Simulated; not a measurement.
# LaAlH$_{6}$: geometry relaxation (part 1 of 2)

LaAlH$_{6}$ (R-3m, 8 atoms in the cell), computed with DFT PBEsol, scalar-relativistic, plane waves, PAW, no spin polarisation.

The structure derives from a Materials Project entry.

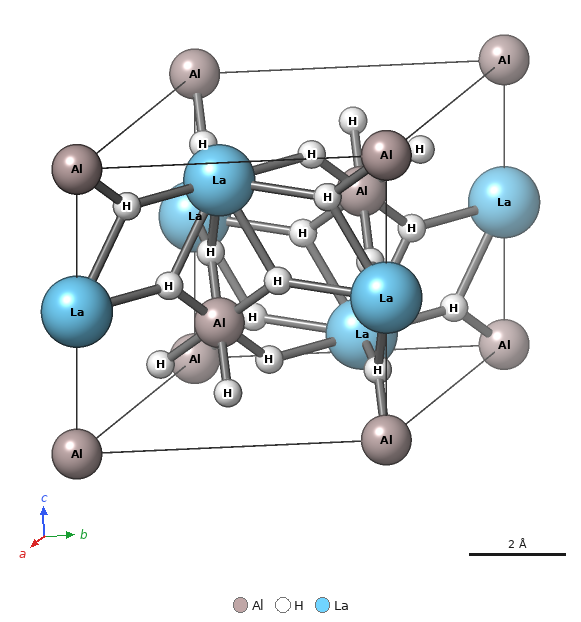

Figure 1. The starting structure (ball-and-stick view of the cell 3 times as large as that of the calculation, set on its symmetry axes, seen at an oblique angle). An atom can appear more than once, as a periodic image.

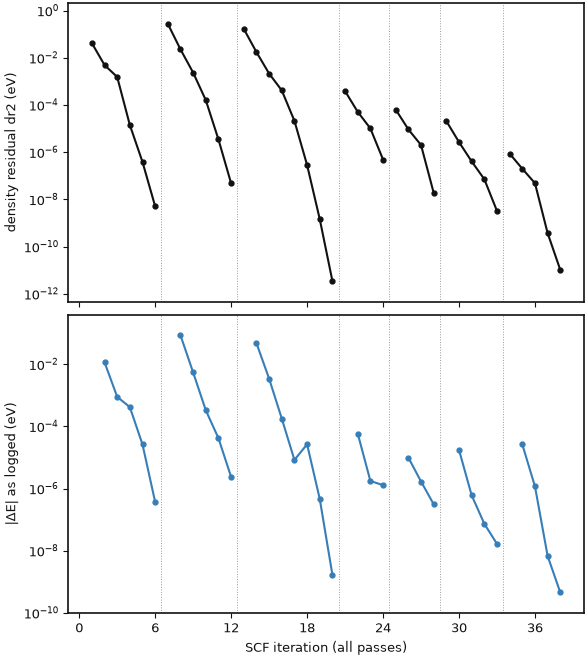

Figure 2. Convergence of the self-consistent field: density residual dr2 and size of the energy change against the SCF iteration. The dotted lines part the SCF passes of the relaxation: geometry steps, rejected trials and re-solves on a re-selected basis. The 7 passes take 4 to 8 iterations each, 38 in all.

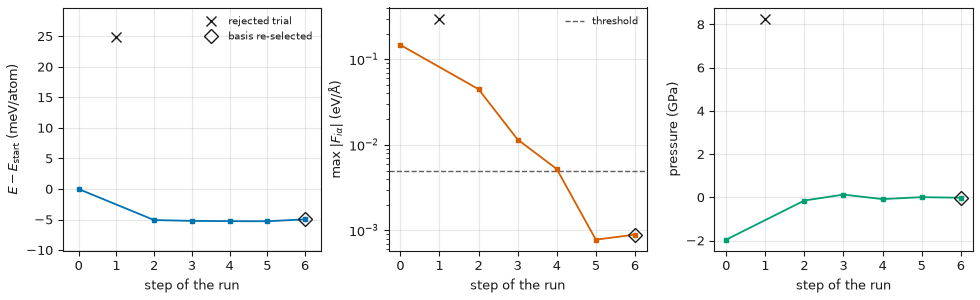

Figure 3. Progress of the relaxation, step by step (the first geometry is step 0 here and step 1 in the log).

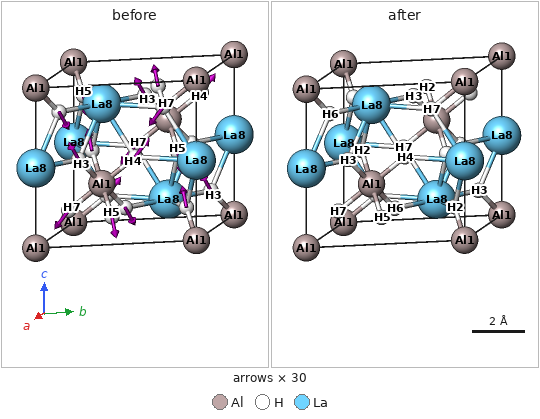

Figure 4. Before (left) and after (right) the relaxation, at one scale (ball-and-stick view of the cell 3 times as large as that of the calculation, set on its symmetry axes, seen slightly off an axis). The pink arrows give the displacements (without the part carried along by the change of the cell), magnified 30 times. The largest moves relative to the cell, 0.032 Å, are those of H2, H3, H4, H5, H6 and H7. La and Al stay in place. The drawn cell changes as follows: a = b 6.538 → 6.441 Å (−1.5 %), c 6.312 → 6.252 Å (−1.0 %); the volume changes by −3.9 %. Among the contacts that change: H2–La8 2.447 → 2.392 Å, Al1–H2 1.726 → 1.735 Å. The space group stays R-3m (No. 166). Over 5 geometry steps the energy falls by 5.3 meV per atom. Largest force component: 0.15 eV/Å at the start, 0.00089 eV/Å at the end. Pressure: −1.96 GPa at the start and −0.02 GPa at the end. The line search rejected the trial step at point 1 (counted from 0) and went back. A last SCF at the same geometry on a re-selected plane-wave basis shifts the energy by +0.3 meV per atom. (Atoms are counted from 1 in the order of the input.)

The input that produced these results follows, with the program's output.

The input:
```yaml
crystal:
  lattice:
    - [3.26882514, 1.88725707, 2.10409799]
    - [-3.26882514, 1.88725707, 2.10409799]
    - [0.0, -3.77451415, 2.10409799]
  atoms:
    - { symbol: Al, position: [0.0, 0.0, 0.0] }
    - { symbol: H, position: [0.93995012, 0.29182287, 0.29182287] }
    - { symbol: H, position: [0.29182287, 0.93995012, 0.29182287] }
    - { symbol: H, position: [0.29182287, 0.29182287, 0.93995012] }
    - { symbol: H, position: [0.06004988, 0.70817713, 0.70817713] }
    - { symbol: H, position: [0.70817713, 0.06004988, 0.70817713] }
    - { symbol: H, position: [0.70817713, 0.70817713, 0.06004988] }
    - { symbol: La, position: [0.5, 0.5, 0.5] }
basis:
  ecutwfc: 420
kpoints:
  mp_grid: { grid: [6, 6, 6] }
hamiltonian:
  xc: pbesol
scf:
  occupations: { method: gaussian, width: 0.02 }
output:
  forces: true
  stress: true
  eigenvalues: true
relax:
  adjacent_minimum: "off"
  f_tol: 0.005
  max_steps: 80
  cell: { stress_tol: 0.05 }
```

Launch command:
```bash
dft run input.yaml --threads 8 --pin off --max-ram 14336MiB --backend cpu --events-out ev --progress --plain --runs-dir out
```

The program's output:
```
Engine: dft, aarch64-unknown-linux-gnu
Pseudopotentials: kind: paw
Pseudopotential: Al, paw, valence charge 3, recommended cutoff 420 eV (normal), Al.paw
Pseudopotential: H, paw, valence charge 1, recommended cutoff 420 eV (normal), H.paw
Pseudopotential: La, paw, valence charge 11, recommended cutoff 420 eV (normal), La.paw
Functional definition: PBEsol
  exchange = pbesol_x
  correlation = pbesol_c
Crystal: 8 atoms, lattice volume = 77.883 Å³
Basis set: ecut = 420 eV, 1525 PW (Γ), exchange–correlation on 60×60×60 points (8 copies of the dense FFT grid, shifted against one another)
Bands: 18, of which v1, the nominal top of the filled ones, is band 10 counted from 1 (9 counted from 0)
Symmetry: 12 space group operations
Space group: R-3m (ITA 166), of the structure as read, at distance tolerance 4.3e-5 Å
k-points: 32 of 216
Non-local potential: Al, projectors of the file, l = 0: 2, l = 1: 2, l = 2: 1
Non-local potential: H, projectors of the file, l = 0: 2, l = 1: 1
Non-local potential: La, projectors of the file, l = 0: 3, l = 1: 2, l = 2: 2, l = 3: 3
PAW form: soft (Blöchl's): semilocal exchange-correlation on the pseudo side does not see the compensation charge
PAW frozen core: Al, regenerated for the run's functional, and the local potential with it (the file was generated under x = pbe(κ = 0.804, μ = 0.2195149727645171), c = pbe(β = 0.06672455060314922))
PAW frozen core: La, regenerated for the run's functional, and the local potential with it (the file was generated under x = pbe(κ = 0.804, μ = 0.2195149727645171), c = pbe(β = 0.06672455060314922))
PAW one-centre angular grid: Al, 110 points (default); XC on 64 Gauss nodes
PAW one-centre angular grid: H, 110 points (default); XC on 64 Gauss nodes
PAW one-centre angular grid: La, 590 points (default); XC on 64 Gauss nodes
Initial density: superposition of atomic densities (neutral atoms: chi_scale 0, normalization atom), corrected by the library's trained network
Initial wavefunctions: pseudopotential atomic-orbital guess
Functional: x = pbesol(κ = 0.804, μ = 0.12345679012345678), c = pbesol(β = 0.046)
SCF iter   1: F=—  HF=-6782.525176 eV  |F-HF|=—  |Δ(HF+E_count)|=         —  Δρ=8.57e-3  dr2=4.15e-2  ethr=1.77e-3  ⟨swp⟩=6.2  Hψ=3018  notcnv=0
preconditioner: auto → none  [insulator: Δε(μ)=2.209 eV  Ē_g=10.427 eV  σ=0.020 eV  W_gap=1.00  n_scr=12 (ndim 8)  ℏωp=17.9 eV  f_vac=0.000  D(μ)=0.00/eV (n_scr^D=0)  ε∞_Penn≈3.9]
SCF iter   2: F=—  HF=-6782.513604 eV  |F-HF|=—  |Δ(HF+E_count)|=   1.16e-2  Δρ=2.86e-3  dr2=4.90e-3  ethr=2.07e-4  ⟨swp⟩=2.9  Hψ=1220  notcnv=0  defer=34
SCF iter   3: F=—  HF=-6782.512709 eV  |F-HF|=—  |Δ(HF+E_count)|=   8.96e-4  Δρ=1.11e-3  dr2=1.53e-3  ethr=2.45e-5  ⟨swp⟩=3.1  Hψ=1268  notcnv=0  defer=36
SCF iter   4: F=—  HF=-6782.512293 eV  |F-HF|=—  |Δ(HF+E_count)|=   4.16e-4  Δρ=1.91e-4  dr2=1.41e-5  ethr=7.65e-6  ⟨swp⟩=2.2  Hψ=953  notcnv=0  defer=36
SCF iter   5: F=—  HF=-6782.512319 eV  |F-HF|=—  |Δ(HF+E_count)|=   2.61e-5  Δρ=3.51e-5  dr2=3.83e-7  ethr=7.03e-8  ⟨swp⟩=2.3  Hψ=892  notcnv=0  defer=36
SCF iter   6: F=-6782.512319 eV  HF=-6782.512319 eV  |F-HF|=6.15e-9  |Δ(HF+E_count)|=   3.67e-7  Δρ=4.42e-6  dr2=5.06e-9  ethr=5.00e-10  ⟨swp⟩=8.2  Hψ=2616  notcnv=0
SCF 1 converged in 6 iterations: F = -6782.512319 eV  dr2 = 5.06e-9
  greatest PAW one-centre occupation: 0.972 electrons in one spin orbital (limit 2), on the La atom at site 7 (counted from 0), in its partial waves of l = 0
relax step   1: F+E_penalty+E_count = -6782.51231935 eV  Δ(F+E_penalty+E_count) = +0.000e0 eV  max|allowed force component| = 1.476e-1 eV/Å  Δτ_max = 0.0000 Å  P = -1.959 GPa  Ω = 77.883 Å³  (6 SCF iters, dr2 threshold 1.00e-7 eV, accepted)
Crystal: 8 atoms, lattice volume = 67.739 Å³
Basis set: ecut = 420 eV, 1309 PW (Γ), exchange–correlation on 60×60×60 points (8 copies of the dense FFT grid, shifted against one another)
Initial density: handed on by an earlier stage of this run
Initial wavefunctions: those handed on with the density
iter 1 solved again at ethr=1.35e-3 eV; its pass at ethr=3.10e-3 eV (dr2=2.69e-1 eV) is discarded
SCF iter   1: F=—  HF=-6782.404325 eV  |F-HF|=—  |Δ(HF+E_count)|=         —  Δρ=1.68e-2  dr2=2.73e-1  ethr=1.35e-3  ⟨swp⟩=1.2  Hψ=3837  notcnv=0
preconditioner: auto → none  [insulator: Δε(μ)=2.356 eV  Ē_g=10.994 eV  σ=0.020 eV  W_gap=1.00  n_scr=12 (ndim 8)  ℏωp=19.1 eV  f_vac=0.000  D(μ)=0.00/eV (n_scr^D=0)  ε∞_Penn≈4.0]
SCF iter   2: F=—  HF=-6782.319019 eV  |F-HF|=—  |Δ(HF+E_count)|=   8.53e-2  Δρ=5.89e-3  dr2=2.25e-2  ethr=1.35e-3  ⟨swp⟩=2.9  Hψ=1114  notcnv=0
SCF iter   3: F=—  HF=-6782.313582 eV  |F-HF|=—  |Δ(HF+E_count)|=   5.44e-3  Δρ=2.13e-3  dr2=2.34e-3  ethr=1.12e-4  ⟨swp⟩=3.3  Hψ=1330  notcnv=0  defer=21
SCF iter   4: F=—  HF=-6782.313253 eV  |F-HF|=—  |Δ(HF+E_count)|=   3.30e-4  Δρ=7.08e-4  dr2=1.59e-4  ethr=1.17e-5  ⟨swp⟩=2.1  Hψ=1020  notcnv=0  defer=21
SCF iter   5: F=—  HF=-6782.313294 eV  |F-HF|=—  |Δ(HF+E_count)|=   4.15e-5  Δρ=1.15e-4  dr2=3.44e-6  ethr=7.97e-7  ⟨swp⟩=2.2  Hψ=812  notcnv=0  defer=21
SCF iter   6: F=-6782.313296 eV  HF=-6782.313296 eV  |F-HF|=3.69e-8  |Δ(HF+E_count)|=   2.35e-6  Δρ=1.31e-5  dr2=4.75e-8  ethr=4.00e-9  ⟨swp⟩=7.3  Hψ=2729  notcnv=0
SCF 2 converged in 6 iterations: F = -6782.313296 eV  dr2 = 4.75e-8
  greatest PAW one-centre occupation: 0.971 electrons in one spin orbital (limit 2), on the La atom at site 7 (counted from 0), in its partial waves of l = 0
relax step   2: F+E_penalty+E_count = -6782.31329641 eV  Δ(F+E_penalty+E_count) = +1.990e-1 eV  max|allowed force component| = 3.003e-1 eV/Å  Δτ_max = 0.0967 Å  P = +8.275 GPa  Ω = 67.739 Å³  energy of the carried Pulay correction = +9.656e-3 eV  (6 SCF iters, dr2 threshold 8.00e-7 eV, rejected (line search))
Crystal: 8 atoms, lattice volume = 75.071 Å³
Basis set: ecut = 420 eV, 1471 PW (Γ), exchange–correlation on 60×60×60 points (8 copies of the dense FFT grid, shifted against one another)
iter 1 solved again at ethr=8.28e-4 eV; its pass at ethr=3.10e-3 eV (dr2=1.66e-1 eV) is discarded
SCF iter   1: F=—  HF=-6782.604315 eV  |F-HF|=—  |Δ(HF+E_count)|=         —  Δρ=1.20e-2  dr2=1.67e-1  ethr=8.28e-4  ⟨swp⟩=1.1  Hψ=3997  notcnv=0
preconditioner: auto → none  [insulator: Δε(μ)=2.365 eV  Ē_g=10.708 eV  σ=0.020 eV  W_gap=1.00  n_scr=12 (ndim 8)  ℏωp=18.2 eV  f_vac=0.000  D(μ)=0.00/eV (n_scr^D=0)  ε∞_Penn≈3.9]
SCF iter   2: F=—  HF=-6782.556533 eV  |F-HF|=—  |Δ(HF+E_count)|=   4.78e-2  Δρ=4.49e-3  dr2=1.73e-2  ethr=8.28e-4  ⟨swp⟩=2.9  Hψ=1146  notcnv=0
SCF iter   3: F=—  HF=-6782.553088 eV  |F-HF|=—  |Δ(HF+E_count)|=   3.44e-3  Δρ=1.79e-3  dr2=2.13e-3  ethr=8.65e-5  ⟨swp⟩=3.9  Hψ=1375  notcnv=0  defer=3
SCF iter   4: F=—  HF=-6782.552909 eV  |F-HF|=—  |Δ(HF+E_count)|=   1.79e-4  Δρ=8.91e-4  dr2=4.13e-4  ethr=1.06e-5  ⟨swp⟩=3.1  Hψ=1113  notcnv=0  defer=3
SCF iter   5: F=—  HF=-6782.552901 eV  |F-HF|=—  |Δ(HF+E_count)|=   8.31e-6  Δρ=2.15e-4  dr2=2.12e-5  ethr=2.07e-6  ⟨swp⟩=2.2  Hψ=758  notcnv=0  defer=3
SCF iter   6: F=—  HF=-6782.552927 eV  |F-HF|=—  |Δ(HF+E_count)|=   2.65e-5  Δρ=2.71e-5  dr2=2.86e-7  ethr=1.06e-7  ⟨swp⟩=2.5  Hψ=855  notcnv=0  defer=3
SCF iter   7: F=—  HF=-6782.552927 eV  |F-HF|=—  |Δ(HF+E_count)|=   4.62e-7  Δρ=1.89e-6  dr2=1.46e-9  ethr=1.43e-9  ⟨swp⟩=2.5  Hψ=817  notcnv=0  defer=3
SCF iter   8: F=-6782.552927 eV  HF=-6782.552927 eV  |F-HF|=7.28e-12  |Δ(HF+E_count)|=   1.67e-9  Δρ=1.03e-7  dr2=3.49e-12  ethr=1.00e-12  ⟨swp⟩=5.6  Hψ=2008  notcnv=0
SCF 3 converged in 8 iterations: F = -6782.552927 eV  dr2 = 3.49e-12
relax step   3: F+E_penalty+E_count = -6782.55292747 eV  Δ(F+E_penalty+E_count) = -4.061e-2 eV  max|allowed force component| = 4.480e-2 eV/Å  Δτ_max = 0.0304 Å  P = -0.148 GPa  Ω = 75.071 Å³  energy of the carried Pulay correction = +2.548e-3 eV  (8 SCF iters, accepted)
Crystal: 8 atoms, lattice volume = 74.816 Å³
Basis set: ecut = 420 eV, 1459 PW (Γ), exchange–correlation on 60×60×60 points (8 copies of the dense FFT grid, shifted against one another)
iter 1 solved again at ethr=1.94e-6 eV; its pass at ethr=3.10e-3 eV (dr2=3.88e-4 eV) is discarded
SCF iter   1: F=—  HF=-6782.554069 eV  |F-HF|=—  |Δ(HF+E_count)|=         —  Δρ=8.09e-4  dr2=3.85e-4  ethr=1.94e-6  ⟨swp⟩=2.2  Hψ=3647  notcnv=0
preconditioner: auto → none  [insulator: Δε(μ)=2.324 eV  Ē_g=10.644 eV  σ=0.020 eV  W_gap=1.00  n_scr=12 (ndim 8)  ℏωp=18.2 eV  f_vac=0.000  D(μ)=0.00/eV (n_scr^D=0)  ε∞_Penn≈3.9]
SCF iter   2: F=—  HF=-6782.554010 eV  |F-HF|=—  |Δ(HF+E_count)|=   5.88e-5  Δρ=3.44e-4  dr2=5.10e-5  ethr=1.93e-6  ⟨swp⟩=2.0  Hψ=783  notcnv=0
SCF iter   3: F=—  HF=-6782.554008 eV  |F-HF|=—  |Δ(HF+E_count)|=   1.75e-6  Δρ=1.31e-4  dr2=1.01e-5  ethr=2.55e-7  ⟨swp⟩=2.2  Hψ=782  notcnv=0
SCF iter   4: F=-6782.554007 eV  HF=-6782.554007 eV  |F-HF|=5.40e-8  |Δ(HF+E_count)|=   1.28e-6  Δρ=3.41e-5  dr2=4.84e-7  ethr=4.00e-9  ⟨swp⟩=4.0  Hψ=3045  notcnv=0
SCF 4 converged in 4 iterations: F = -6782.554007 eV  dr2 = 4.84e-7
relax step   4: F+E_penalty+E_count = -6782.55400680 eV  Δ(F+E_penalty+E_count) = -1.079e-3 eV  max|allowed force component| = 1.155e-2 eV/Å  Δτ_max = 0.0091 Å  P = +0.128 GPa  Ω = 74.816 Å³  energy of the carried Pulay correction = +2.784e-3 eV  (4 SCF iters, dr2 threshold 8.00e-7 eV, accepted)
Crystal: 8 atoms, lattice volume = 74.949 Å³
iter 1 solved again at ethr=2.86e-7 eV; its pass at ethr=3.10e-3 eV (dr2=5.71e-5 eV) is discarded
```

Time and hardware: the PBEsol cell relaxation behind this (8 atoms in its input) took 3.9 s (wall time) on 8 threads of Arm Neoverse V1, with a peak memory of 0.48 GiB. The host was shared, so the time is rough. The program was a development build.
